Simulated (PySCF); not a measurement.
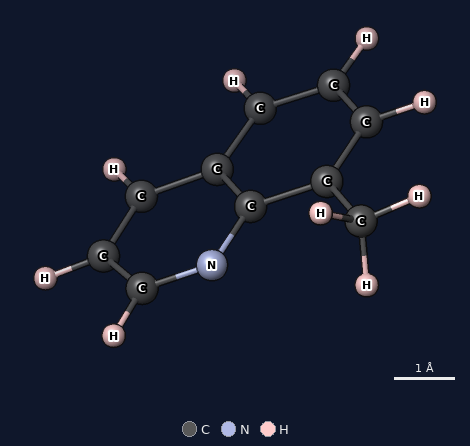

*The input geometry (ball-and-stick view, seen at a tilt).*

**C₁₀H₉N: energy and gradient calculation**

System: C₁₀H₉N, SMILES Cc1cccc2cccnc12.
Method: BLYP/cc-pVDZ, RKS (PySCF 2.14.0).

The geometry comes from this level: GFN2-xTB.

## The program's output
```
PySCF version 2.14.0

[INPUT] num. atoms = 20
[INPUT] num. electrons = 76
[INPUT] charge = 0
[INPUT] spin (= nelec alpha-beta = 2S) = 0
[INPUT] symmetry False subgroup None
[INPUT] Mole.unit = angstrom
[INPUT] Symbol           X                Y                Z      unit          X                Y                Z       unit  Magmom
[INPUT]  1 C      1.513720000000  -2.021740000000  -0.860260000000 AA    2.860516229277  -3.820534895078  -1.625655795918 Bohr   0.0
[INPUT]  2 C      0.269970000000  -1.272970000000  -0.507820000000 AA    0.510169361849  -2.405564664788  -0.959640720577 Bohr   0.0
[INPUT]  3 C     -0.979810000000  -1.816030000000  -0.656940000000 AA   -1.851572554110  -3.431799333994  -1.241436680272 Bohr   0.0
[INPUT]  4 C     -2.138980000000  -1.099010000000  -0.321850000000 AA   -4.042086385922  -2.076827908158  -0.608208353191 Bohr   0.0
[INPUT]  5 C     -2.051820000000   0.173080000000   0.167850000000 AA   -3.877377856905   0.327073797640   0.317190530008 Bohr   0.0
[INPUT]  6 C     -0.789690000000   0.775730000000   0.340280000000 AA   -1.492297823308   1.465917246609   0.643036005667 Bohr   0.0
[INPUT]  7 C     -0.623420000000   2.083600000000   0.841030000000 AA   -1.178093060576   3.937433353144   1.589316362543 Bohr   0.0
[INPUT]  8 C      0.638110000000   2.595430000000   0.976940000000 AA    1.205853137346   4.904651875480   1.846149040133 Bohr   0.0
[INPUT]  9 C      1.729560000000   1.788290000000   0.609400000000 AA    3.268394716003   3.379378331298   1.151599100310 Bohr   0.0
[INPUT] 10 N      1.615880000000   0.577300000000   0.144240000000 AA    3.053570650162   1.090938891711   0.272574096207 Bohr   0.0
[INPUT] 11 C      0.383880000000   0.048650000000  -0.000160000000 AA    0.725428064698   0.091935175960  -0.000302356180 Bohr   0.0
[INPUT] 12 H      2.155630000000  -2.105110000000   0.014390000000 AA    4.073550325896  -3.978081362083   0.027193158932 Bohr   0.0
[INPUT] 13 H      2.072850000000  -1.474850000000  -1.616770000000 AA    3.917118797305  -2.787062574815  -3.055252506413 Bohr   0.0
[INPUT] 14 H      1.278700000000  -3.015580000000  -1.232340000000 AA    2.416392795481  -5.698620306716  -2.328785092347 Bohr   0.0
[INPUT] 15 H     -1.081790000000  -2.820810000000  -1.042580000000 AA   -2.044286824293  -5.330558349434  -1.970190662949 Bohr   0.0
[INPUT] 16 H     -3.103730000000  -1.566300000000  -0.455850000000 AA   -5.865199664596  -2.959878028906  -0.861431653883 Bohr   0.0
[INPUT] 17 H     -2.938640000000   0.733000000000   0.429150000000 AA   -5.553224778692   1.385169249306   0.810975966357 Bohr   0.0
[INPUT] 18 H     -1.497410000000   2.662170000000   1.109000000000 AA   -2.829694796185   5.030772197033   2.095706272143 Bohr   0.0
[INPUT] 19 H      0.805550000000   3.591850000000   1.356910000000 AA    1.522268879643   6.787612780519   2.564188275684 Bohr   0.0
[INPUT] 20 H      2.741440000000   2.163310000000   0.705350000000 AA    5.180570786928   4.088063422533   1.332918321962 Bohr   0.0

nuclear repulsion = 557.121532838024
number of shells = 82
number of NR pGTOs = 349
number of NR cGTOs = 199
basis = cc-pvdz
ecp = {}

******** <class 'pyscf.df.df_jk.DFRKS'> ********
method = DFRKS
initial guess = minao
damping factor = 0
level_shift factor = 0
DIIS = <class 'pyscf.scf.diis.CDIIS'>
diis_start_cycle = 1
diis_space = 8
diis_damp = 0
SCF conv_tol = 1e-09
SCF conv_tol_grad = None
SCF max_cycles = 50
direct_scf = False
XC library pyscf.dft.libxc version 7.0.0
    S. Lehtola, C. Steigemann, M. J.T. Oliveira, and M. A.L. Marques.,  SoftwareX 7, 1–5 (2018)
XC functionals = blyp
    A. D. Becke.,  Phys. Rev. A 38, 3098 (1988)
    C. Lee, W. Yang, and R. G. Parr.,  Phys. Rev. B 37, 785 (1988)
    B. Miehlich, A. Savin, H. Stoll, and H. Preuss.,  Chem. Phys. Lett. 157, 200 (1989)
radial grids:
    Treutler-Ahlrichs [JCP 102, 346 (1995); DOI:10.1063/1.469408] (M4) radial grids

becke partition: Becke, JCP 88, 2547 (1988); DOI:10.1063/1.454033
pruning grids: <function nwchem_prune>
grids dens level: 3
symmetrized grids: False
atomic radii adjust function: <function treutler_atomic_radii_adjust>
small_rho_cutoff = 0
Set gradient conv threshold to 3.16228e-05
Initial guess from minao.
tot grids = 243360
init E= -442.673119340224
  HOMO = -0.272814323917935  LUMO = -0.143709743844469  gap/eV = 3.51311
cycle= 1 E= -440.955954496959  delta_E= 1.72  |g|= 0.608  |ddm|= 5.42
  HOMO = -0.107521046384932  LUMO = -0.00108007966422052  gap/eV = 2.89641
cycle= 2 E= -440.85499030985  delta_E= 0.101  |g|= 0.865  |ddm|= 2.17
  HOMO = -0.1963544916077  LUMO = -0.0663765602695325  gap/eV = 3.53688
cycle= 3 E= -441.051856705817  delta_E= -0.197  |g|= 0.228  |ddm|=  1.4
  HOMO = -0.195169350304859  LUMO = -0.0718365228245346  gap/eV = 3.35606
cycle= 4 E= -441.064788257098  delta_E= -0.0129  |g|= 0.0736  |ddm|= 0.308
  HOMO = -0.19600315780245  LUMO = -0.0712522281643757  gap/eV = 3.39465
cycle= 5 E= -441.066080044568  delta_E= -0.00129  |g|= 0.0278  |ddm|= 0.114
  HOMO = -0.195666832709826  LUMO = -0.0703310488750035  gap/eV = 3.41056
cycle= 6 E= -441.066283467001  delta_E= -0.000203  |g|= 0.011  |ddm|= 0.0441
  HOMO = -0.195408078703372  LUMO = -0.0703004076724718  gap/eV = 3.40435
cycle= 7 E= -441.066314610105  delta_E= -3.11e-05  |g|= 0.00489  |ddm|= 0.0157
  HOMO = -0.195556740662062  LUMO = -0.0703766953525671  gap/eV = 3.40632
cycle= 8 E= -441.066321212514  delta_E= -6.6e-06  |g|= 0.000623  |ddm|= 0.00592
  HOMO = -0.195563454196869  LUMO = -0.0704109208144041  gap/eV = 3.40557
cycle= 9 E= -441.066321279944  delta_E= -6.74e-08  |g|= 0.000404  |ddm|= 0.00127
  HOMO = -0.195573500849263  LUMO = -0.0704112517138578  gap/eV = 3.40584
cycle= 10 E= -441.066321323841  delta_E= -4.39e-08  |g|= 8.64e-05  |ddm|= 0.00052
  HOMO = -0.195575689567508  LUMO = -0.0704132349822775  gap/eV = 3.40584
cycle= 11 E= -441.066321325105  delta_E= -1.26e-09  |g|= 5.15e-05  |ddm|= 0.000132
  HOMO = -0.195573639240454  LUMO = -0.0704112385347586  gap/eV = 3.40584
cycle= 12 E= -441.066321325793  delta_E= -6.87e-10  |g|= 7.49e-06  |ddm|= 6.31e-05
  HOMO = -0.195574054858949  LUMO = -0.0704118642445621  gap/eV = 3.40584
```

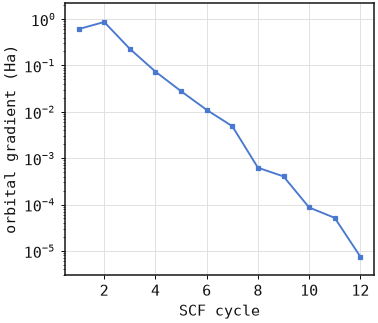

*Convergence of the self-consistent field: orbital gradient against the SCF cycle.*

The residual falls almost steadily, with no more than small rises.

```
Extra cycle  E= -441.066321325752  delta_E= 4.08e-11  |g|= 1.42e-05  |ddm|= 2.32e-05
converged SCF energy = -441.066321325752
E(BLYP) = -441.066321326

******** <class 'pyscf.df.grad.rks.Gradients'> for <class 'pyscf.df.df_jk.DFRKS'> ********
unit = Eh/Bohr
grid_response = False
--------------- DFRKS gradients ---------------
         x                y                z
0 C     0.0047559235    -0.0005406930    -0.0004838072
1 C    -0.0102882586     0.0037007004     0.0019540180
2 C     0.0047033189     0.0067463801     0.0024665572
3 C     0.0073519129     0.0056544203     0.0018206466
4 C     0.0049298596    -0.0072414206    -0.0031155112
5 C     0.0043489353    -0.0029484637    -0.0013680266
6 C     0.0062528708    -0.0009756075    -0.0005737357
7 C    -0.0023953505    -0.0069881634    -0.0027402617
8 C    -0.0060300359    -0.0148151779    -0.0054389089
9 N    -0.0218457897     0.0219031081     0.0095765177
10 C     0.0063995145     0.0022149082     0.0005578378
11 H    -0.0102208671     0.0016578672    -0.0088501202
12 H    -0.0093412573    -0.0050714947     0.0085498170
13 H     0.0016869118     0.0121599800     0.0046280571
14 H     0.0006684360     0.0123946741     0.0047544066
15 H     0.0122260529     0.0055132929     0.0015498184
16 H     0.0113621940    -0.0066926906    -0.0031483686
17 H     0.0103568402    -0.0070878992    -0.0032952873
18 H    -0.0020114128    -0.0126950515    -0.0048053589
19 H    -0.0128567159    -0.0068427982    -0.0020141007
----------------------------------------------
```

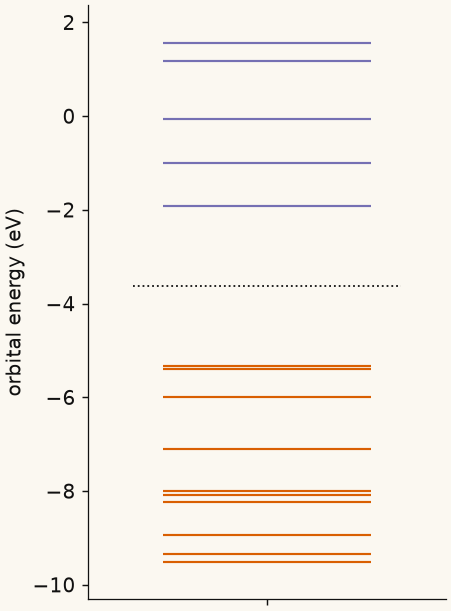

*Orbital energies near the frontier; the dotted line parts filled from empty levels, and levels within 0.02 eV of each other stand side by side.*

Highest filled −5.32 eV, lowest empty −1.92 eV, 3.40 eV apart.

This output came from the following input.

## Input (run.py)
```python
import pyscf.grad
from pyscf import gto, dft

mol = gto.M(
    atom='''
C    1.513720  -2.021740  -0.860260
C    0.269970  -1.272970  -0.507820
C   -0.979810  -1.816030  -0.656940
C   -2.138980  -1.099010  -0.321850
C   -2.051820   0.173080   0.167850
C   -0.789690   0.775730   0.340280
C   -0.623420   2.083600   0.841030
C    0.638110   2.595430   0.976940
C    1.729560   1.788290   0.609400
N    1.615880   0.577300   0.144240
C    0.383880   0.048650  -0.000160
H    2.155630  -2.105110   0.014390
H    2.072850  -1.474850  -1.616770
H    1.278700  -3.015580  -1.232340
H   -1.081790  -2.820810  -1.042580
H   -3.103730  -1.566300  -0.455850
H   -2.938640   0.733000   0.429150
H   -1.497410   2.662170   1.109000
H    0.805550   3.591850   1.356910
H    2.741440   2.163310   0.705350
''',
    spin=0,
    basis='cc-pvdz',
    verbose=4,
    max_memory=39680,
)

mf = dft.RKS(mol)
mf.xc = 'blyp'
mf = mf.density_fit(auxbasis='def2-universal-jkfit')
mf.conv_tol = 1e-09
mf.grids.level = 3
mf.kernel()

etot = mf.e_tot
print('E(%s) = %.9f' % ('BLYP', etot))
grad = mf.Gradients().kernel()
```

Run as:
```bash
OMP_NUM_THREADS=1 python run.py
```

## Key numbers

```csv
quantity,value
outcome,converged
total energy,−441.066321 hartree
basis functions,199
largest force,1.665 eV/Å
HOMO,−5.32 eV
LUMO,−1.92 eV
dipole moment,1.33 D
hardware,"1 thread of Arm Neoverse N1, 90 GiB of memory available, host not shared"
wall time,2.6 min
peak memory,1.6 GiB
```
